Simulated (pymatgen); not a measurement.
# X-ray and neutron powder patterns of SrFeO₃

SrFeO₃, cubic, space group Pm3̄m (No. 221), a = 3.829 Å (computed by DFT). Both patterns were computed from this one structure by kinematic theory, for Cu Kα radiation (1.5418 Å) and neutrons of 2.0775 Å (nuclear scattering alone). The axis d doesn’t depend on the wavelength, so lines of the same planes stand at the same place.

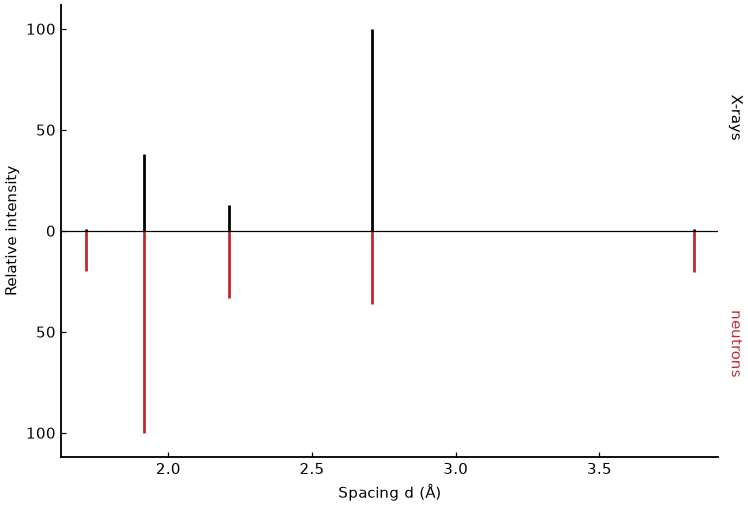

In the range that both cover, (110) (d = 2.707 Å) is the strongest line with X-rays and (200) (d = 1.914 Å) with neutrons. (200) goes from 38 % with X-rays to 100 % with neutrons. (110) goes from 100 % with X-rays to 36 % with neutrons. X-rays scatter from electrons, so Sr with 38 of them outweighs O with 8, and the atoms' scattering falls off towards small d. Neutrons scatter from nuclei, without such a fall-off, and with scattering lengths that have nothing to do with the number of electrons: 7.0 fm for Sr, 9.4 fm for Fe and 5.8 fm for O. Both patterns are scaled to their strongest line in the range shown; lines under about 1 % are missing.

What the underlying runs cost (pymatgen, SrFeO3), all on 1 thread of Arm Neoverse N1, shared host:

| run | wall time |
| --- | --- |
| X-ray powder pattern | 1.9 s |
| neutron powder pattern | 1.9 s |
